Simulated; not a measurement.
# CH7BGaNO: a spread of methods and bases

How do the results and run time of CH7BGaNO respond when the settings are drawn wide?

Program: an electronic-structure code, Gaussian basis. Level of theory: the settings change from run to run. These are calculated values, not measurements.

## (1) The geometry

The structure was relaxed beforehand with PBE0-D4 in a triple-zeta def2 set.

SMILES `CB(O)[NH][GaH2]`, 12 atoms, charge 0, spin multiplicity 1.

Atoms are counted from 1 here; the program's logs count them from 0.

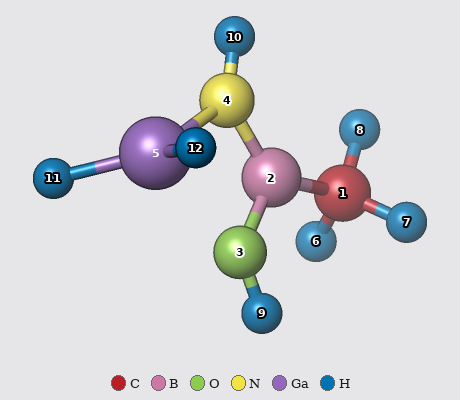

The geometry (carbon red, boron pink, oxygen green, nitrogen yellow, gallium purple, hydrogen blue); atoms are numbered from 1 in the order of the file.

## (2) PBE-QIDH/STO-3G

Options: charge -1, multiplicity 2, atoms shaken by 0.03 Å.

in.yaml

```yaml
crystal:
  periodic: [false, false, false]
  atoms:
    - {symbol: C, position_ang: [-1.398177, -0.596823, 1.127546]}
    - {symbol: B, position_ang: [-0.291496, -0.091984, 0.152495]}
    - {symbol: O, position_ang: [0.750679, -0.910996, -0.253334]}
    - {symbol: N, position_ang: [-0.020882, 1.157216, -0.312746]}
    - {symbol: Ga, position_ang: [1.472785, 0.852050, -1.333947]}
    - {symbol: H, position_ang: [-0.947298, -1.007657, 2.094445]}
    - {symbol: H, position_ang: [-1.958151, -1.487927, 0.721290]}
    - {symbol: H, position_ang: [-2.072757, 0.082990, 1.396333]}
    - {symbol: H, position_ang: [0.799118, -1.842507, -0.057515]}
    - {symbol: H, position_ang: [-0.629345, 2.070857, -0.127174]}
    - {symbol: H, position_ang: [2.911924, 1.174133, -0.712772]}
    - {symbol: H, position_ang: [1.299029, 0.485719, -2.891374]}
basis:
  gaussian: {orbitals: STO-3G}
total_charge: -1
magnetization: {spin_polarized: true, initial_magnetization: 1}
hamiltonian: {xc: {name: PBE-QIDH}}
```

On the command line:

```bash
$ dft run in.yaml --threads 4 --pin off --events-out ev --progress --plain --max-ram 10444MiB
```

Output:

```text
Functional definition: PBE-QIDH
  name "PBE-QIDH"
  cite "Brémond, Sancho-García, Pérez-Jiménez & Adamo, J. Chem. Phys. 141, 031101 (2014) doi:10.1063/1.4890314"
  cite "Perdew, Burke & Ernzerhof, Phys. Rev. Lett. 77, 3865 (1996) doi:10.1103/PhysRevLett.77.3865"
  parameter a = 3^(-1/3)
  parameter c = 1/3
  exchange = (1 - a)*pbe_x + a*exact_x
  correlation = (1 - c)*pbe_c + c*(mp2_os + mp2_ss)
563 factors; integrals over basis functions are off by at most 7.4e-5 eV
mean field evaluation 1: about -57024.5304 eV, gradient 2.0e1 eV
mean field evaluation 2: about -57024.6472 eV, gradient 1.9e1 eV
mean field evaluation 4: about -57027.6642 eV, gradient 2.4e0 eV
mean field evaluation 8: about -57027.8095 eV, gradient 9.4e-1 eV
mean field evaluation 16: about -57028.3142 eV, gradient 3.5e-3 eV
mean field evaluation 32: about -57028.2727 eV, gradient 7.2e-1 eV
mean field -57028.31414397 eV, -2095.7518896112 hartree, gradient 1.8e-6 eV, S^2 0.831607; 6 other end points of the search recorded, 0 dependent functions left out
13 core orbitals not correlated: weight in the atoms' cores, before any rotation towards them, 0.999 or more for the frozen orbitals, at most 0.000 for the correlated occupied ones
reference -57028.31415215 eV, -2095.7518899120 hartree; 20, 19 occupied and 12, 13 virtual orbitals, 563 factors
second order -7.41391062 eV of doubles, -0.00000000 eV of singles
Total energy: -57030.78545570 eV, -2095.8427086420 hartree
```

Wall time 2.7 s (4 threads of Arm Neoverse V2, shared host).

⟨S²⟩ 0.832.

## (3) revPBE0/ANO-RCC-VTZP

Options: the search for lower states set to light.

in.yaml

```yaml
crystal:
  periodic: [false, false, false]
  atoms:
    - {symbol: C, position_ang: [-1.381323, -0.620232, 1.189088]}
    - {symbol: B, position_ang: [-0.282138, -0.061922, 0.221377]}
    - {symbol: O, position_ang: [0.770323, -0.903550, -0.266841]}
    - {symbol: N, position_ang: [-0.062252, 1.185342, -0.333563]}
    - {symbol: Ga, position_ang: [1.516453, 0.834010, -1.353967]}
    - {symbol: H, position_ang: [-0.936691, -1.007009, 2.112211]}
    - {symbol: H, position_ang: [-1.927622, -1.451471, 0.730823]}
    - {symbol: H, position_ang: [-2.111565, 0.140779, 1.468199]}
    - {symbol: H, position_ang: [0.822658, -1.822471, -0.009039]}
    - {symbol: H, position_ang: [-0.632731, 1.995600, -0.182231]}
    - {symbol: H, position_ang: [2.893268, 1.201375, -0.698841]}
    - {symbol: H, position_ang: [1.331620, 0.509539, -2.877217]}
basis:
  gaussian: {orbitals: ANO-RCC-VTZP}
hamiltonian: {xc: {name: revPBE0}}
scf: {lower_state_search: light}
```

Same command.

Output, cut to the lines that bear on the results:

```text
Functional definition: revPBE0
  name "revPBE0"
  cite "Zhang & Yang, Phys. Rev. Lett. 80, 890 (1998) doi:10.1103/PhysRevLett.80.890"
  cite "Adamo & Barone, J. Chem. Phys. 110, 6158 (1999) doi:10.1063/1.478522"
  cite "Perdew, Burke & Ernzerhof, Phys. Rev. Lett. 77, 3865 (1996) doi:10.1103/PhysRevLett.77.3865"
[...]
1883 factors; their error is unknown
[...]
mean field -58262.43785731 eV, -2141.1050995572 hartree, gradient 7.0e-5 eV, S^2 0.000000; 0 other end points of the search recorded, 0 dependent functions left out
reference -58262.43793243 eV, -2141.1051023181 hartree; 32, 32 occupied and 229, 229 virtual orbitals, 1883 factors
Total energy: -58262.43793243 eV, -2141.1051023181 hartree
Relativity: scalar
```

It took 5.5 s on 4 threads of Arm Neoverse V2, shared host; peak memory 0.78 GiB.

## (4) revPBE/cc-pVDZ

Options: atoms shaken by 0.03 Å, high accuracy.

in.yaml

```yaml
crystal:
  periodic: [false, false, false]
  atoms:
    - {symbol: C, position_ang: [-1.404365, -0.560855, 1.186186]}
    - {symbol: B, position_ang: [-0.290667, -0.035774, 0.255887]}
    - {symbol: O, position_ang: [0.790744, -0.889087, -0.316436]}
    - {symbol: N, position_ang: [-0.048933, 1.167122, -0.330366]}
    - {symbol: Ga, position_ang: [1.520491, 0.847961, -1.368884]}
    - {symbol: H, position_ang: [-0.942577, -1.017156, 2.048363]}
    - {symbol: H, position_ang: [-1.942145, -1.433641, 0.743577]}
    - {symbol: H, position_ang: [-2.098710, 0.146127, 1.431942]}
    - {symbol: H, position_ang: [0.829502, -1.858047, -0.020554]}
    - {symbol: H, position_ang: [-0.615759, 2.000215, -0.148756]}
    - {symbol: H, position_ang: [2.870775, 1.219839, -0.658871]}
    - {symbol: H, position_ang: [1.369644, 0.519422, -2.850631]}
basis:
  gaussian: {orbitals: cc-pVDZ}
hamiltonian: {xc: {name: revPBE}}
accuracy: high
```

Launched as before.

Output:

```text
Functional definition: revPBE
  name "revPBE"
  cite "Zhang & Yang, Phys. Rev. Lett. 80, 890 (1998) doi:10.1103/PhysRevLett.80.890"
  cite "Perdew, Burke & Ernzerhof, Phys. Rev. Lett. 77, 3865 (1996) doi:10.1103/PhysRevLett.77.3865"
  parameter kappa = 1.245
  parameter beta = 0.06672455060314922
  exchange = pbe_x(kappa = kappa, mu = beta*pi^2/3)
  correlation = pbe_c(beta = beta)
2828 factors; integrals over basis functions are off by at most 4.5e-9 eV
mean field evaluation 1: about -57722.8434 eV, gradient 8.6e1 eV
mean field evaluation 2: about -57649.0530 eV, gradient 1.6e2 eV
mean field evaluation 4: about -57738.1698 eV, gradient 1.4e1 eV
mean field evaluation 8: about -57738.6132 eV, gradient 7.8e-1 eV
mean field evaluation 16: about -57738.6033 eV, gradient 4.3e-5 eV
mean field -57738.60329321 eV, -2121.8545343946 hartree, gradient 2.1e-8 eV, S^2 0.000000; 0 other end points of the search recorded, 0 dependent functions left out
reference -57738.60329866 eV, -2121.8545345946 hartree; 32, 32 occupied and 86, 86 virtual orbitals, 2828 factors
Total energy: -57738.60329866 eV, -2121.8545345946 hartree
```

It took 3.5 s on 4 threads of Arm Neoverse V2, shared host.

## (5) RPA/def2-SVP

This run has unrestricted orbitals, density fitting with def2-universal-jkfit, a grid of angular degree 11, high accuracy.

in.yaml

```yaml
crystal:
  periodic: [false, false, false]
  atoms:
    - {symbol: C, position_ang: [-1.381323, -0.620232, 1.189088]}
    - {symbol: B, position_ang: [-0.282138, -0.061922, 0.221377]}
    - {symbol: O, position_ang: [0.770323, -0.903550, -0.266841]}
    - {symbol: N, position_ang: [-0.062252, 1.185342, -0.333563]}
    - {symbol: Ga, position_ang: [1.516453, 0.834010, -1.353967]}
    - {symbol: H, position_ang: [-0.936691, -1.007009, 2.112211]}
    - {symbol: H, position_ang: [-1.927622, -1.451471, 0.730823]}
    - {symbol: H, position_ang: [-2.111565, 0.140779, 1.468199]}
    - {symbol: H, position_ang: [0.822658, -1.822471, -0.009039]}
    - {symbol: H, position_ang: [-0.632731, 1.995600, -0.182231]}
    - {symbol: H, position_ang: [2.893268, 1.201375, -0.698841]}
    - {symbol: H, position_ang: [1.331620, 0.509539, -2.877217]}
basis:
  gaussian: {orbitals: def2-SVP, fitting: {mean_field: def2-universal-jkfit}, final_grid: {core_spheres: 5, valence_spheres: 4, degree: 11}}
magnetization: {spin_polarized: true, initial_magnetization: 0}
hamiltonian: {xc: {name: HF}}
correlation: {method: rpa}
accuracy: high
```

Same command.

Output:

```text
Functional definition: HF
  name "HF"
  cite "Fock, Z. Phys. 61, 126 (1930) doi:10.1007/BF01340294"
  parent pbe
  exchange = exact_x
  correlation = 0
696 factors; integrals over basis functions are off by at most 3.7e-1 eV
mean field evaluation 1: about -57653.9610 eV, gradient 3.2e1 eV
mean field evaluation 2: about -57657.3796 eV, gradient 1.7e1 eV
mean field evaluation 4: about -57658.5203 eV, gradient 7.1e-1 eV
mean field -57658.52387139 eV, -2118.9116699224 hartree, gradient 9.4e-9 eV, S^2 0.000000; 0 other end points of the search recorded, 0 dependent functions left out
13 core orbitals not correlated: weight in the atoms' cores, before any rotation towards them, 1.000 or more for the frozen orbitals, at most 0.000 for the correlated occupied ones
reference -57658.52387139 eV, -2118.9116699224 hartree; 19, 19 occupied and 91, 91 virtual orbitals, 696 factors
Total energy: -57682.84769956 eV, -2119.8055541205 hartree
```

It took 0.85 s on 4 threads of Arm Neoverse V2, shared host.

⟨S²⟩ 0.000.

## (6) BHLYP/ANO-RCC-VTZP

Options: multiplicity 3, D4 dispersion, the search for lower states set to light.

in.yaml: that of step 5 with these lines changed.

```diff
@@ -16,6 +16,6 @@
 basis:
-  gaussian: {orbitals: def2-SVP, fitting: {mean_field: def2-universal-jkfit}, final_grid: {core_spheres: 5, valence_spheres: 4, degree: 11}}
-magnetization: {spin_polarized: true, initial_magnetization: 0}
-hamiltonian: {xc: {name: HF}}
-correlation: {method: rpa}
-accuracy: high
+  gaussian: {orbitals: ANO-RCC-VTZP}
+magnetization: {spin_polarized: true, initial_magnetization: 2}
+hamiltonian: {xc: {name: BHLYP}, dispersion: d4}
+scf: {lower_state_search: light}
+output: {forces: true}
```

The command is unchanged.

Output, cut to the lines that bear on the results:

```text
Functional definition: BHLYP
  name "BHLYP"
  cite "Becke, J. Chem. Phys. 98, 1372 (1993) doi:10.1063/1.464304"
  cite "Becke, Phys. Rev. A 38, 3098 (1988) doi:10.1103/PhysRevA.38.3098"
  cite "Lee, Yang & Parr, Phys. Rev. B 37, 785 (1988) doi:10.1103/PhysRevB.37.785"
[...]
2048 factors; their error is unknown
[...]
mean field -58258.86981923 eV, -2140.9739765764 hartree, gradient 1.4e-5 eV, S^2 2.014079; 6 other end points of the search recorded, 0 dependent functions left out
[...]
reference -58258.87004864 eV, -2140.9739850073 hartree; 33, 31 occupied and 228, 230 virtual orbitals, 2048 factors
Total energy: -58259.18185807 eV, -2140.9854437922 hartree
Relativity: scalar
Atom 0 at    -1.381323    -0.620232     1.189088 Å, force    -0.180755     0.339360     0.021413 eV/Å
Atom 1 at    -0.282138    -0.061922     0.221377 Å, force     0.453436    -4.435453     1.085413 eV/Å
Atom 2 at     0.770323    -0.903550    -0.266841 Å, force    -1.925544     1.178588     1.007561 eV/Å
Atom 3 at    -0.062252     1.185342    -0.333563 Å, force    -0.034255     1.838302    -0.562238 eV/Å
Atom 4 at     1.516453     0.834010    -1.353967 Å, force     1.643581     1.473255    -1.645604 eV/Å
Atom 5 at    -0.936691    -1.007009     2.112211 Å, force    -0.083579     0.109989    -0.345304 eV/Å
Atom 6 at    -1.927622    -1.451471     0.730823 Å, force     0.245207     0.257616     0.111863 eV/Å
Atom 7 at    -2.111565     0.140779     1.468199 Å, force     0.124821    -0.204466    -0.023500 eV/Å
Atom 8 at     0.822658    -1.822471    -0.009039 Å, force     0.019926    -0.249431     0.064411 eV/Å
Atom 9 at    -0.632731     1.995600    -0.182231 Å, force     0.202879    -0.030036    -0.135774 eV/Å
Atom 10 at     2.893268     1.201375    -0.698841 Å, force    -0.355455    -0.192850     0.039676 eV/Å
Atom 11 at     1.331620     0.509539    -2.877217 Å, force    -0.110262    -0.084875     0.382083 eV/Å
Dipole moment:    -0.873528    -0.082765     0.653176 e Å
```

Wall time 41 s (4 threads of Arm Neoverse V2, shared host); peak memory 2 GiB.

Largest force 4.589 eV/Å, dipole 5.25 D, ⟨S²⟩ 2.014.

[end of part 1 of 2]
